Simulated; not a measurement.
# NaI: structure types compared, part 3 of 3

Which of 2 starting structures gives the lowest energy for NaI? Each is relaxed alike.

DFT PBE, scalar-relativistic, plane waves, PAW.

**8. Relaxation repeated from the new cell (candidate B)**

Input file input.yaml:

```yaml
crystal:
  lattice:
    - [-2.215555391, 2.215555391, 8.8817535441]
    - [2.215555391, -2.215555391, 8.8817535441]
    - [2.215555391, 2.215555391, -8.8817535441]
  atoms:
    - { symbol: Na, position: [0.25, 0.75, 0.5] }
    - { symbol: Na, position: [0.5, 0.5, 0.0] }
    - { symbol: I, position: [0.75, 0.25, 0.5] }
    - { symbol: I, position: [0.0, 0.0, 0.0] }
basis:
  ecutwfc: 420
kpoints:
  mp_grid: { grid: [8, 8, 8] }
hamiltonian:
  xc: pbe
scf:
  occupations: { method: gaussian, width: 0.02 }
output:
  forces: true
  stress: true
  eigenvalues: true
relax:
  adjacent_minimum: "off"
  f_tol: 0.01
  max_steps: 80
  cell: { stress_tol: 0.05 }
```

Launch:

```sh
dft run input.yaml --threads 1 --pin off --max-ram 2560MiB --backend cpu --events-out ev --progress --plain --runs-dir out
```

The program printed:

```text
Warning: RAYON_NUM_THREADS=1 ignored (pool sized by the plan → 1); use --threads N
basis.fft_grid_basis auto: the FFT boxes are laid along the combinations [[1, 0, 1], [0, 1, 1], [0, 0, 1]] of the cell's own vectors, 4.431, 4.431 and 9.418 Å long. The dense box has 30×30×64 points. Along the cell's own vectors, as sized, it would have 64×64×64, 4.55 times as many. Of the 16 symmetry operations that the crystal satisfies within crystal.symmetry.tolerance (time reversal apart; of a slab, those that keep its plane) the dense box along the cell's own vectors carries 16, and the one as laid loses 14 of those. basis.fft_grid_basis: typed keeps the cell's own vectors: state it where this run's energies or levels are differenced outside the engine with another run's, or held beside a run that keeps those vectors.
Engine: dft, x86_64-unknown-linux-gnu
Pseudopotentials: kind: paw
Pseudopotential: Na, paw, valence charge 9, recommended cutoff 420 eV (normal), Na.paw
Pseudopotential: I, paw, valence charge 17, recommended cutoff 420 eV (normal), I.paw
Functional definition: PBE
  parameter kappa = 0.804
  parameter beta = 0.06672455060314922
  exchange = pbe_x(kappa = kappa, mu = beta*pi^2/3)
  correlation = pbe_c(beta = beta)
Crystal: 4 atoms, lattice volume = 174.391 Å³
Basis set: ecut = 420 eV, 3421 PW (Γ), FFT grids on a1+a3, a2+a3, a3, exchange–correlation on 60×60×128 points (8 copies of the dense FFT grid, shifted against one another)
Bands: 32, of which v1, the nominal top of the filled ones, is band 26 counted from 1 (25 counted from 0)
Symmetry: 16 space group operations
Space group: I41/amd (ITA 141), of the structure as read, at distance tolerance 5.6e-5 Å
k-points: 59 of 512
Non-local potential: Na, projectors of the file, l = 0: 3, l = 1: 2, l = 2: 1
Non-local potential: I, projectors of the file, l = 0: 2, l = 1: 2, l = 2: 2, l = 3: 2
PAW form: soft (Blöchl's): semilocal exchange-correlation on the pseudo side does not see the compensation charge
PAW one-centre angular grid: Na, 110 points (default); XC on 64 Gauss nodes
PAW one-centre angular grid: I, 590 points (default); XC on 64 Gauss nodes
Initial density: superposition of atomic densities (neutral atoms: chi_scale 0, normalization atom), corrected by the library's trained network
Initial wavefunctions: pseudopotential atomic-orbital guess
Functional: x = pbe(κ = 0.804, μ = 0.2195149727645171), c = pbe(β = 0.06672455060314922)
SCF iter   1: F=—  HF=-18003.301833 eV  |F-HF|=—  |Δ(HF+E_count)|=         —  Δρ=9.33e-4  dr2=1.63e-3  ethr=1.77e-3  ⟨swp⟩=8.9  Hψ=8880  notcnv=0
preconditioner: auto → Resta (q_TF=auto, 2.230 Å⁻¹)  ε∞=2.4  [insulator: Δε(μ)=3.242 eV  Ē_g=9.505 eV  σ=0.020 eV  W_gap=1.00  n_scr=34 (ndim 8)  ℏωp=11.2 eV  f_vac=0.291  D(μ)=0.00/eV (n_scr^D=0)  ε∞_Penn≈2.4]
SCF iter   2: F=—  HF=-18003.300099 eV  |F-HF|=—  |Δ(HF+E_count)|=   1.73e-3  Δρ=5.53e-4  dr2=7.92e-4  ethr=3.13e-6  ⟨swp⟩=3.0  Hψ=4457  notcnv=0  defer=86
SCF iter   3: F=—  HF=-18003.299988 eV  |F-HF|=—  |Δ(HF+E_count)|=   1.11e-4  Δρ=3.13e-4  dr2=2.54e-4  ethr=1.52e-6  ⟨swp⟩=2.7  Hψ=3286  notcnv=0  defer=86
SCF iter   4: F=—  HF=-18003.300086 eV  |F-HF|=—  |Δ(HF+E_count)|=   9.86e-5  Δρ=8.63e-5  dr2=2.35e-5  ethr=4.88e-7  ⟨swp⟩=2.0  Hψ=3446  notcnv=0  defer=86
SCF iter   5: F=—  HF=-18003.300052 eV  |F-HF|=—  |Δ(HF+E_count)|=   3.42e-5  Δρ=4.20e-5  dr2=5.00e-6  ethr=4.52e-8  ⟨swp⟩=2.5  Hψ=2866  notcnv=0  defer=86
SCF iter   6: F=—  HF=-18003.300050 eV  |F-HF|=—  |Δ(HF+E_count)|=   1.42e-6  Δρ=1.72e-5  dr2=1.01e-6  ethr=9.62e-9  ⟨swp⟩=2.3  Hψ=2633  notcnv=0  defer=86
SCF iter   7: F=—  HF=-18003.300050 eV  |F-HF|=—  |Δ(HF+E_count)|=   2.47e-7  Δρ=7.69e-6  dr2=1.72e-7  ethr=1.94e-9  ⟨swp⟩=2.0  Hψ=2274  notcnv=0  defer=86
SCF iter   8: F=-18003.300050 eV  HF=-18003.300050 eV  |F-HF|=3.60e-10  |Δ(HF+E_count)|=   3.46e-8  Δρ=6.45e-7  dr2=2.29e-9  ethr=1.92e-10  ⟨swp⟩=10.6  Hψ=8173  notcnv=0
SCF 1 converged in 8 iterations: F = -18003.300050 eV  dr2 = 2.29e-9
relax step   1: F+E_penalty+E_count = -18003.30005020 eV  Δ(F+E_penalty+E_count) = +0.000e0 eV  max|allowed force component| = 1.084e-19 eV/Å  Δτ_max = 0.0000 Å  P = -0.014 GPa  Ω = 174.391 Å³  (8 SCF iters, dr2 threshold 1.00e-7 eV, accepted)
Initial density: handed on by an earlier stage of this run
Initial wavefunctions: pseudopotential atomic-orbital guess (no wavefunctions were taken with the density)
iter 1 solved again at ethr=2.18e-6 eV; its pass at ethr=3.10e-3 eV (dr2=1.13e-3 eV) is discarded
SCF iter   1: F=—  HF=-18003.300085 eV  |F-HF|=—  |Δ(HF+E_count)|=         —  Δρ=2.75e-6  dr2=7.85e-9  ethr=2.18e-6  ⟨swp⟩=3.1  Hψ=13429  notcnv=0
eigensolver tolerance schedule: the retry pair's looser diagonalisation over-reported the residual by 144161.14 of it (diagonalisation noise at an unbounded share of the residual, at the tolerance the schedule requests for it); recorded, not acted on — ethr = c·dr2/N_el stays at c = 1.0e-1
preconditioner: auto → Resta (q_TF=auto, 2.230 Å⁻¹)  ε∞=2.4  [insulator: Δε(μ)=3.243 eV  Ē_g=9.507 eV  σ=0.020 eV  W_gap=1.00  n_scr=34 (ndim 8)  ℏωp=11.2 eV  f_vac=0.294  D(μ)=0.00/eV (n_scr^D=0)  ε∞_Penn≈2.4]
SCF iter   2: F=—  HF=-18003.300050 eV  |F-HF|=—  |Δ(HF+E_count)|=   3.44e-5  Δρ=2.25e-6  dr2=6.33e-9  ethr=1.51e-11  ⟨swp⟩=4.0  Hψ=5731  notcnv=0
SCF iter   3: F=—  HF=-18003.300050 eV  |F-HF|=—  |Δ(HF+E_count)|=   2.11e-9  Δρ=1.34e-6  dr2=2.83e-9  ethr=1.22e-11  ⟨swp⟩=2.0  Hψ=2235  notcnv=0
SCF iter   4: F=—  HF=-18003.300050 eV  |F-HF|=—  |Δ(HF+E_count)|=  7.82e-10  Δρ=2.03e-7  dr2=8.15e-11  ethr=5.44e-12  ⟨swp⟩=2.0  Hψ=3422  notcnv=0
SCF iter   5: F=-18003.300050 eV  HF=-18003.300050 eV  |F-HF|=1.82e-11  |Δ(HF+E_count)|=  1.06e-10  Δρ=1.39e-7  dr2=2.65e-11  ethr=1.00e-12  ⟨swp⟩=5.2  Hψ=6654  notcnv=0
SCF 2 converged in 5 iterations: F = -18003.300050 eV  dr2 = 2.65e-11
relax step   2: F+E_penalty+E_count = -18003.30005020 eV  Δ(F+E_penalty+E_count) = -8.695e-10 eV  max|allowed force component| = 2.626e-19 eV/Å  Δτ_max = 0.0000 Å  P = -0.014 GPa  Ω = 174.391 Å³  stress off target by 2.13e-2 GPa  SCF on the basis re-selected at this cell (its energy is not comparable with the rows above)  (5 SCF iters)
basis re-selected at this cell: Δ(F+E_penalty+E_count) = -8.695e-10 eV, ΔP = +0.000 GPa vs the last step (what re-selecting the basis moved, of the pressure what is left beyond the Pulay correction that the steps carried, after the strain that the cell walked since its last selection, with what the two solves' SCF thresholds leave and, on support functions, any second-order correction that the steps lacked; it is no measure of the basis error at this ecutwfc). This SCF's stress stands 2.13e-2 GPa from its target on what of the cell is left free (relax.cell.stress_tol is 5.00e-2 GPa) and its largest allowed force component is 2.63e-19 eV/Å (relax.f_tol is 1.00e-2 eV/Å): within both
SCF converged after 5 iterations
Free energy (F): -18003.300050 eV
Harris-Foulkes:  -18003.300050 eV  (|F-HF|=1.82e-11)
Internal energy: -18003.300050 eV  (E = F + TS)
E sigma→0 (E₀):  -18003.300050 eV
Fermi energy:    2.748234 eV
--- Per-component energies (eV) ---
  E_band       = -1326.273851
  E_kinetic    = 618.802438
  E_local      = -7648.576815  (includes V_loc(G=0)·N_el)
  E_nonlocal   = 49.902897
  E_hartree    = 3463.509381
  E_xc         = -334.001339
  E_vxc        = -357.220180  (∫ρ·V_xc dr)
  E_paw        = -10160.718992  (= ΣΔE_a)
  E_vpaw       = -916.201170  (= ΣTr[D̂ρ^β])
  E_aug_tail   = -0.000078  (compensation charges beyond the density's cutoff)
  E_ewald      = -3992.217541
  E_smearing   = -0.000000  (= −TS)
  E_closure    = -0.000000  (closes the sum)
  Σ components = -18003.300050   (vs F -18003.300050, Δ=0.00e0)
--- Forces (eV/Å), atoms counted from 1 ---
  atom   1  Na     0.00000000     0.00000000     0.00000000
  atom   2  Na    -0.00000000     0.00000000     0.00000000
  atom   3  I      0.00000000    -0.00000000     0.00000000
  atom   4  I     -0.00000000     0.00000000     0.00000000
  max |Σ_I F_I| component: 2.51e-19 eV/Å
--- Stress (GPa, compression-positive) ---
       -0.021273      -0.000000      -0.000000
       -0.000000      -0.021273      -0.000000
        0.000000       0.000000       0.000286
  P = ⅓ Tr σ = -0.0141 GPa (-0.141 kbar)
--- Band table (eV; the first three rows and the last of 59) ---
  k-point 0: bands = ["-49.6863", "-49.6863", "-41.7887", "-41.7887", "-41.7842", "-41.7842", "-41.7490", "-41.7490", "-41.7490", "-41.7490", "-41.7390", "-41.7389", "-21.6342", "-21.6334", "-21.5832", "-21.5832", "-21.5832", "-21.5832", "-9.5961", "-9.5143", "-0.0676", "0.9216", "0.9216", "0.9344", "0.9344", "1.0383", "4.3695", "5.8735", "7.3223", "7.6153", "8.0934", "8.3717"]
  k-point 1: bands = ["-49.6863", "-49.6863", "-41.7887", "-41.7887", "-41.7841", "-41.7841", "-41.7490", "-41.7490", "-41.7490", "-41.7490", "-41.7390", "-41.7389", "-21.6341", "-21.6333", "-21.5838", "-21.5838", "-21.5837", "-21.5836", "-9.5480", "-9.4727", "0.0402", "0.5579", "0.6085", "0.6855", "0.7127", "1.0773", "5.0050", "6.5702", "7.2434", "8.1216", "8.3683", "8.6256"]
  k-point 2: bands = ["-49.6862", "-49.6862", "-41.7887", "-41.7887", "-41.7839", "-41.7839", "-41.7490", "-41.7490", "-41.7490", "-41.7490", "-41.7389", "-41.7389", "-21.6338", "-21.6333", "-21.5849", "-21.5849", "-21.5847", "-21.5847", "-9.4357", "-9.3790", "0.0132", "0.1116", "0.1915", "0.2302", "0.3991", "1.1268", "6.0989", "6.8833", "7.2081", "8.0677", "8.8256", "8.8841"]
  k-point 58: bands = ["-49.6863", "-49.6863", "-41.7887", "-41.7887", "-41.7842", "-41.7842", "-41.7490", "-41.7490", "-41.7490", "-41.7490", "-41.7390", "-41.7390", "-21.6338", "-21.6338", "-21.5833", "-21.5833", "-21.5832", "-21.5832", "-9.5557", "-9.5557", "0.4058", "0.4058", "0.8627", "0.8627", "0.9961", "0.9961", "5.1874", "5.1874", "7.5709", "7.5709", "8.0767", "8.0767"]
--- Relaxed structure (1 steps of the walk, 1 accepted, 1 SCFs on fresh bases) ---
  F+E_penalty+E_count = -18003.30005020 eV   max|allowed force component| = 2.626e-19 eV/Å   (the final SCF, on the basis selected at the relaxed cell)
  cell:  # Å, volume = 174.3909 Å³
    - [-2.215555391, 2.215555391, 8.8817535441]
    - [2.215555391, -2.215555391, 8.8817535441]
    - [2.215555391, 2.215555391, -8.8817535441]
  atoms:
    - { symbol: Na, position: [0.25000000000000006, 0.7499999999999999, 0.49999999999999994] }
    - { symbol: Na, position: [0.5, 0.5, 0.0] }
    - { symbol: I, position: [0.7499999999999999, 0.25000000000000006, 0.49999999999999994] }
    - { symbol: I, position: [0.0, 0.0, 0.0] }
```

Wall time 35 s (1 thread of Intel Xeon Platinum 8175M at 2.50GHz (Skylake/Cascade Lake), shared host); peak memory 0.6 GiB.

Step by step:

| step | energy from step 1 (eV/cell) | largest force component (eV/Å) | pressure (GPa) | volume (Å³) |
| --- | --- | --- | --- | --- |
| 1 | 0.0000 | 0.0000 | -0.01 | 174.39 |
| 2 | 0.0000 | 0.0000 | -0.01 | 174.39 |

Step 1 is the start. Step 2 repeats the geometry before it on a plane-wave basis chosen anew for that cell, so its energy need not be comparable with the rows above.

Lengths and angles in the start's conventional setting:

|  | before | after | change |
| --- | --- | --- | --- |
| a (Å) | 4.431 | 4.431 | 0.0 % |
| b (Å) | 4.431 | 4.431 | 0.0 % |
| c (Å) | 17.764 | 17.764 | 0.0 % |
| volume (Å³/atom) | 43.60 | 43.60 | 0.0 % |
| shortest distance (Å) | 3.133 | 3.133 | 0.0 % |
| space group (0.01 Å) | I4_1/amd | I4_1/amd | same |

The run keeps the 16 symmetry operations of the start, so it could not have lowered the symmetry.

**9. What came out**

What follows sums up all 3 parts.

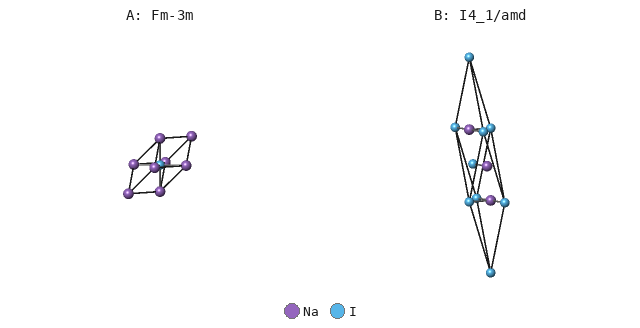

The relaxed structures, one cell each, at one scale.

Formation energies count from the elements, computed with the same settings in runs not shown here.

| candidate | start | space group at the end | atoms | volume (Å³/atom) | energy above the lowest (meV/atom) | gap on the mesh (eV) | formation energy (eV/atom) |
| --- | --- | --- | --- | --- | --- | --- | --- |
| A | structure listed in a database for this formula (Fm-3m, No. 225) | Fm-3m | 2 | 34.74 | 0.0 | 3.58 | -1.280 |
| B | structure listed in a database for this formula (I4_1/amd, No. 141) | I4_1/amd | 4 | 43.60 | 117.4 | 3.24 | -1.163 |

What this shows: The lowest is A, in Fm-3m; B follows 117 meV/atom higher. Other structures, not tried here, may lie lower. With -1.28 eV/atom the lowest lies under the elements, which doesn't yet make it stable against other compounds of them. Spin-orbit coupling is left out, which matters for the bands of I.
